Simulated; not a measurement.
# Geometry relaxation of Al$_{2}$Cu (part 1 of 2)

System: Al$_{2}$Cu (I4/mcm, 6 atoms in the cell).
Method: DFT, PBE, plane-wave PAW, default files, scalar-relativistic, frozen cores, no spin polarisation.

Its volume is 0.96 times that of the source entry. It belongs to a series of runs on one base structure; here: volume scaled by 0.96, ions relaxed.

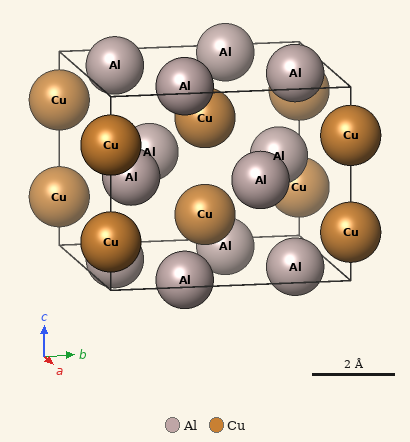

**Figure 1.** The structure as given in the input (spheres-only view of the cell 2 times as large as that of the calculation, set on its symmetry axes, seen slightly off an axis).

### The input
```yaml
crystal:
  lattice:
    - [-2.992501731, 2.992501731, 2.4055432573]
    - [2.992501731, -2.992501731, 2.4055432573]
    - [2.992501731, 2.992501731, -2.4055432573]
  atoms:
    - { symbol: Al, position: [0.6581, 0.1581, 0.8162] }
    - { symbol: Al, position: [0.1581, 0.3419, 0.5] }
    - { symbol: Al, position: [0.3419, 0.8419, 0.1838] }
    - { symbol: Al, position: [0.8419, 0.6581, 0.5] }
    - { symbol: Cu, position: [0.25, 0.25, 0.0] }
    - { symbol: Cu, position: [0.75, 0.75, 0.0] }
kpoints:
  mp_grid: { grid: [12, 12, 12] }
scf:
  occupations: { method: fermi_dirac, width: 0.05 }
hamiltonian:
  xc: pbe
  pseudopotentials: { kind: paw, frozen_core: stored }
output:
  forces: true
  stress: true
  populations: true
  efg: { quadrupole_moments_barn: { Al: 0.1466, Cu: -0.22 } }
  write_density: true
  write_potential: true
  elf: true
  volumetric_format: npy
relax:
  f_tol: 0.02
  max_steps: 60
```

Run on 1 thread of Intel Xeon @ 2.50GHz (Skylake/Cascade Lake), 189 GiB of memory available, shared host.

Command:
```bash
dft run input.yaml --threads 1 --pin off --max-ram 3072MiB --backend cpu --events-out ev --progress --plain --runs-dir out
```

### What the program printed
```
Warning: output.stress: scf.convergence.dr2_threshold = 1e-7 eV (the SCF's general default) is looser than the 6e-10 eV advised for a printed stress (1e-10 eV for each atom of the cell: 6). What an SCF threshold leaves in a stress goes as its square root, and in the free energy as the threshold itself, and one threshold admits the most on a small cell: of the crystals measured, under no hybrid functional and no lock of the moments, on runs that ended without the residual-converged pass, on stresses that held no estimate of that error, the worst erred by over 100 MPa in a component at 1e-7 eV an atom and by under 5 at 1e-10. Every solve of this run answers to scf.convergence.dr2_threshold, and the tensor of one is reported: a single SCF on the reported geometry and on this run's grids (its basis.xc_grid and basis.ecutrho_ratio typed), with scf.convergence.dr2_threshold at 6e-10 eV or tighter, prints it and tightens no other solve. Else set scf.convergence.dr2_threshold to 6e-10 eV or tighter. The threshold is an SCF's pass mark: one that does not reach it within its budget of iterations ends unconverged, or closes short of it on a stop that the run arms, and scf.convergence.dr2_threshold's page says what that costs each kind of run
Engine: dft, x86_64-unknown-linux-gnu
Pseudopotentials: kind: paw
Pseudopotential: Al, paw, valence charge 3, recommended cutoff 420 eV (normal), Al.paw
Pseudopotential: Cu, paw, valence charge 19, recommended cutoff 420 eV (normal), Cu.paw
Functional definition: PBE
  parameter kappa = 0.804
  parameter beta = 0.06672455060314922
  exchange = pbe_x(kappa = kappa, mu = beta*pi^2/3)
  correlation = pbe_c(beta = beta)
Crystal: 6 atoms, lattice volume = 86.167 Å³
Basis set: ecut = 420 eV, 1681 PW (Γ), exchange–correlation on 72×72×72 points (8 copies of the dense FFT grid, shifted against one another)
Bands: 31, of which v1, the nominal top of the filled ones, is band 25 counted from 1 (24 counted from 0)
Symmetry: 16 space group operations
Space group: I4/mcm (ITA 140), of the structure as read, at distance tolerance 4.4e-5 Å
k-points: 163 of 1728
Non-local potential: Al, projectors of the file, l = 0: 2, l = 1: 2, l = 2: 1
Non-local potential: Cu, projectors of the file, l = 0: 3, l = 1: 2, l = 2: 3, l = 3: 1
PAW form: soft (Blöchl's): semilocal exchange-correlation on the pseudo side does not see the compensation charge
PAW one-centre angular grid: Al, 110 points (default); XC on 64 Gauss nodes
PAW one-centre angular grid: Cu, 590 points (default); XC on 64 Gauss nodes
Initial density: superposition of atomic densities (neutral atoms: chi_scale 0, normalization atom), corrected by the library's trained network
Initial wavefunctions: pseudopotential atomic-orbital guess
Functional: x = pbe(κ = 0.804, μ = 0.2195149727645171), c = pbe(β = 0.06672455060314922)
SCF iter   1: F=—  HF=-15401.298083 eV  |F-HF|=—  |Δ(HF+E_count)|=         —  Δρ=4.88e-3  dr2=1.70e-2  ethr=1.77e-3  ⟨swp⟩=8.1  Hψ=25493  notcnv=0  defer=14
preconditioner: auto → Kerker (q_TF=auto, 2.492 Å⁻¹)  [metal: Δε(μ)=0.019 eV  Ē_g=7.341 eV  σ=0.050 eV  W_gap=0.09  n_scr=16 (ndim 8)  ℏωp=23.3 eV  f_vac=0.000  D(μ)=2.05/eV (n_scr^D=12)]
SCF iter   2: F=—  HF=-15401.297221 eV  |F-HF|=—  |Δ(HF+E_count)|=   8.62e-4  Δρ=1.30e-3  dr2=1.26e-3  ethr=3.40e-5  ⟨swp⟩=2.0  Hψ=8862  notcnv=0  defer=81
SCF iter   3: F=—  HF=-15401.296873 eV  |F-HF|=—  |Δ(HF+E_count)|=   3.48e-4  Δρ=8.34e-4  dr2=1.05e-3  ethr=2.53e-6  ⟨swp⟩=2.2  Hψ=7644  notcnv=0  defer=81
SCF iter   4: F=—  HF=-15401.296767 eV  |F-HF|=—  |Δ(HF+E_count)|=   1.06e-4  Δρ=3.20e-4  dr2=1.70e-4  ethr=2.10e-6  ⟨swp⟩=1.6  Hψ=5386  notcnv=0  defer=81
iter 5 did not close the SCF: its close was put off for the readings that it lacked (scf_convergence_deferred on its scf_iter line)
SCF iter   5: F=-15401.296742 eV  HF=-15401.296745 eV  |F-HF|=2.37e-6  |Δ(HF+E_count)|=   2.17e-5  Δρ=5.46e-5  dr2=3.72e-6  ethr=3.40e-7  ⟨swp⟩=2.1  Hψ=6772  notcnv=0  defer=81
SCF iter   6: F=-15401.296744 eV  HF=-15401.296744 eV  |F-HF|=1.11e-7  |Δ(HF+E_count)|=   8.17e-7  Δρ=1.45e-5  dr2=1.87e-7  ethr=7.43e-9  ⟨swp⟩=5.9  Hψ=31815  notcnv=0
SCF 1 converged in 6 iterations: F = -15401.296744 eV  dr2 = 1.87e-7
  greatest PAW one-centre occupation: 1.000 electrons in one spin orbital (limit 2), on the Cu atom at site 5 (counted from 0), in its partial waves of l = 0
relax step   1: F+E_penalty+E_count = -15401.29674383 eV  Δ(F+E_penalty+E_count) = +0.000e0 eV  max|allowed force component| = 6.077e-3 eV/Å  Δτ_max = 0.0000 Å  (6 SCF iters, dr2 threshold 1.00e-5 eV, accepted)
Initial density: handed on by an earlier stage of this run
Initial wavefunctions: those handed on with the density
iter 1 solved again at ethr=3.73e-10 eV; its pass at ethr=3.10e-3 eV (dr2=1.86e-7 eV) is discarded
SCF iter   1: F=—  HF=-15401.296753 eV  |F-HF|=—  |Δ(HF+E_count)|=         —  Δρ=1.45e-5  dr2=1.86e-7  ethr=3.73e-10  ⟨swp⟩=1.0  Hψ=14335  notcnv=0  defer=40
preconditioner: auto → Kerker (q_TF=auto, 2.492 Å⁻¹)  [metal: Δε(μ)=0.018 eV  Ē_g=7.306 eV  σ=0.050 eV  W_gap=0.09  n_scr=16 (ndim 8)  ℏωp=23.3 eV  f_vac=0.000  D(μ)=2.03/eV (n_scr^D=12)]
iter 2 did not close the SCF: its close was put off for the readings that it lacked (scf_convergence_deferred on its scf_iter line)
SCF iter   2: F=-15401.296744 eV  HF=-15401.296744 eV  |F-HF|=3.54e-8  |Δ(HF+E_count)|=   9.02e-6  Δρ=6.58e-6  dr2=5.77e-8  ethr=3.73e-10  ⟨swp⟩=2.5  Hψ=7135  notcnv=0  defer=40
iter 3 did not close the SCF: its close was put off for the readings that it lacked (scf_convergence_deferred on its scf_iter line)
SCF iter   3: F=-15401.296744 eV  HF=-15401.296744 eV  |F-HF|=2.93e-8  |Δ(HF+E_count)|=   1.12e-8  Δρ=5.40e-6  dr2=2.25e-8  ethr=1.15e-10  ⟨swp⟩=2.2  Hψ=7704  notcnv=0  defer=40
iter 4 did not close the SCF: its close was put off for the readings that it lacked (scf_convergence_deferred on its scf_iter line)
SCF iter   4: F=-15401.296744 eV  HF=-15401.296744 eV  |F-HF|=7.28e-12  |Δ(HF+E_count)|=   4.44e-9  Δρ=1.29e-6  dr2=1.12e-9  ethr=4.50e-11  ⟨swp⟩=2.0  Hψ=6793  notcnv=0  defer=40
iter 5 did not close the SCF: its close was put off for the readings that it lacked (scf_convergence_deferred on its scf_iter line)
SCF iter   5: F=-15401.296744 eV  HF=-15401.296744 eV  |F-HF|=2.55e-11  |Δ(HF+E_count)|=  1.44e-10  Δρ=2.98e-7  dr2=6.88e-11  ethr=2.25e-12  ⟨swp⟩=2.0  Hψ=7121  notcnv=0  defer=40
SCF iter   6: F=-15401.296744 eV  HF=-15401.296744 eV  |F-HF|=7.28e-12  |Δ(HF+E_count)|=  4.73e-11  Δρ=6.58e-8  dr2=2.92e-12  ethr=1.00e-12  ⟨swp⟩=4.0  Hψ=21643  notcnv=0
SCF 2 converged in 6 iterations: F = -15401.296744 eV  dr2 = 2.92e-12
relax step   2: F+E_penalty+E_count = -15401.29674391 eV  Δ(F+E_penalty+E_count) = -8.285e-8 eV  max|allowed force component| = 6.114e-3 eV/Å  Δτ_max = 0.0000 Å  (6 SCF iters, accepted)
```

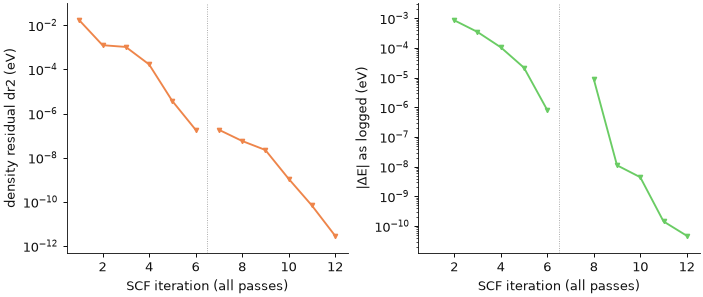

**Figure 2.** Convergence of the self-consistent field: density residual dr2 and size of the energy change against the SCF iteration. The dotted lines part the SCF passes of the relaxation: geometry steps, rejected trials and re-solves on a re-selected basis. The passes take 6 and 6 iterations.

```
NSCF: frozen V_eff on 163 k-points
the band table was solved once a step of the walk had ended and its energy, with any forces and stress, was formed, with the checks that follow a solve (20426 applications of the Hamiltonian). They found nothing against the state; the energy, forces and stress were not computed again (output.eigenvalues in the input reference)
SCF converged after 6 iterations
Free energy (F): -15401.296744 eV
Harris-Foulkes:  -15401.296744 eV  (|F-HF|=7.28e-12)
Internal energy: -15401.279937 eV  (E = F + TS)
E sigma→0 (E₀):  -15401.288341 eV
Entropy (-TS):   -0.016807 eV (-2.801 meV/atom)
Fermi energy:    10.856997 eV
--- Per-component energies (eV) ---
  E_band       = -911.758989
  E_kinetic    = 694.334113
  E_local      = -12344.950921  (includes V_loc(G=0)·N_el)
  E_nonlocal   = 808.387267
  E_hartree    = 5590.743759
  E_xc         = -341.812389
  E_vxc        = -352.066178  (∫ρ·V_xc dr)
  E_paw        = -5184.538643  (= ΣΔE_a)
  E_vpaw       = -898.951327  (= ΣTr[D̂ρ^β])
  E_aug_tail   = 0.000574  (compensation charges beyond the density's cutoff)
  E_ewald      = -4623.443697
  E_smearing   = -0.016807  (= −TS)
  E_closure    = 0.000000  (closes the sum)
  Σ components = -15401.296744   (vs F -15401.296744, Δ=0.00e0)
--- Forces (eV/Å), atoms counted from 1 ---
  atom   1  Al    -0.00611360    -0.00611360     0.00000000
  atom   2  Al     0.00611360    -0.00611360     0.00000000
  atom   3  Al     0.00611360     0.00611360     0.00000000
  atom   4  Al    -0.00611360     0.00611360     0.00000000
  atom   5  Cu     0.00000000     0.00000000     0.00000000
  atom   6  Cu    -0.00000000     0.00000000     0.00000000
  max |Σ_I F_I| component: 8.67e-18 eV/Å
--- Stress (GPa, compression-positive) ---
        4.125294       0.000000      -0.000000
        0.000000       4.125294      -0.000000
        0.000000       0.000000       4.081555
  P = ⅓ Tr σ = 4.1107 GPa (41.107 kbar)
--- PAW observables at the nuclei: V_zz in 10²¹ V/m², potentials from the cell's mean, atoms counted from 1 ---
  atom   1  Al V_zz =    -0.763022   η = 0.6097   by run symmetry: allowed   C_q = -2.7047 MHz
            electrostatic potential = -1232.037292 V   contact ρ = none
  atom   2  Al V_zz =    -0.763022   η = 0.6097   by run symmetry: allowed   C_q = -2.7047 MHz
            electrostatic potential = -1232.037292 V   contact ρ = none
  atom   3  Al V_zz =    -0.763022   η = 0.6097   by run symmetry: allowed   C_q = -2.7047 MHz
            electrostatic potential = -1232.037292 V   contact ρ = none
  atom   4  Al V_zz =    -0.763022   η = 0.6097   by run symmetry: allowed   C_q = -2.7047 MHz
            electrostatic potential = -1232.037292 V   contact ρ = none
  atom   5  Cu V_zz =    -2.844720   η = 0.0000   by run symmetry: allowed   C_q = +15.1327 MHz
            electrostatic potential = -3756.356512 V   contact ρ = none
  atom   6  Cu V_zz =    -2.844720   η = 0.0000   by run symmetry: allowed   C_q = +15.1327 MHz
            electrostatic potential = -3756.356512 V   contact ρ = none
--- Band table (eV; the first three rows and the last of 163) ---
  k-point 0: bands = ["-102.9519", "-102.9414", "-60.3255", "-60.3255", "-60.3179", "-60.3153", "-60.3153", "-60.2073", "-0.1591", "5.4035", "5.6006", "5.6006", "5.6113", "6.5628", "6.6977", "7.0271", "7.3417", "7.6163", "7.6163", "7.8338", "7.8338", "8.8167", "9.4406", "9.6099", "9.6099", "10.0126", "10.6376", "10.8727", "12.4282", "12.4282", "12.5869"]
  k-point 1: bands = ["-102.9519", "-102.9414", "-60.3255", "-60.3255", "-60.3179", "-60.3153", "-60.3152", "-60.2073", "-0.1008", "5.3220", "5.5864", "5.5900", "5.6193", "6.5275", "6.7081", "7.0036", "7.2799", "7.3189", "7.6157", "7.6163", "7.9179", "9.1991", "9.3034", "9.3682", "9.6868", "10.1384", "10.7937", "11.2083", "12.5967", "12.6407", "12.7023"]
```

The run behind this (6 atoms in its input) took 1.9 min of wall time on one thread of Intel Xeon at 2.5 GHz (Skylake/Cascade Lake). The machine was shared with other jobs. The program was a development build.
